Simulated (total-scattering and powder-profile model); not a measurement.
# Thermal motion in the pair distribution function of Sc₂MnS₄

Sc₂MnS₄, cubic, space group Fd3̄m (No. 227), with a = 10.606 Å. G(r) was computed for X-rays from the same positions with three strengths of thermal motion, and cut at Q = 30 Å⁻¹.

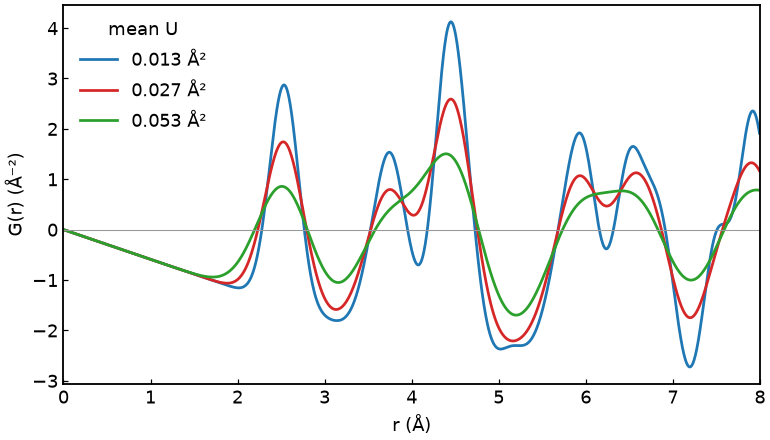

The highest peak shown, at 4.45 Å, sinks from 4.1 to 1.5 Å⁻² as the mean square displacement of the atoms (along one direction) goes from 0.013 to 0.053 Å². A pair's distance spreads by the displacements of both atoms, so its peak has the variance Uᵢ + Uⱼ; the number of pairs, and with it the area, stays. The model lets near neighbours move partly together, which keeps the first peaks sharper than the far ones.
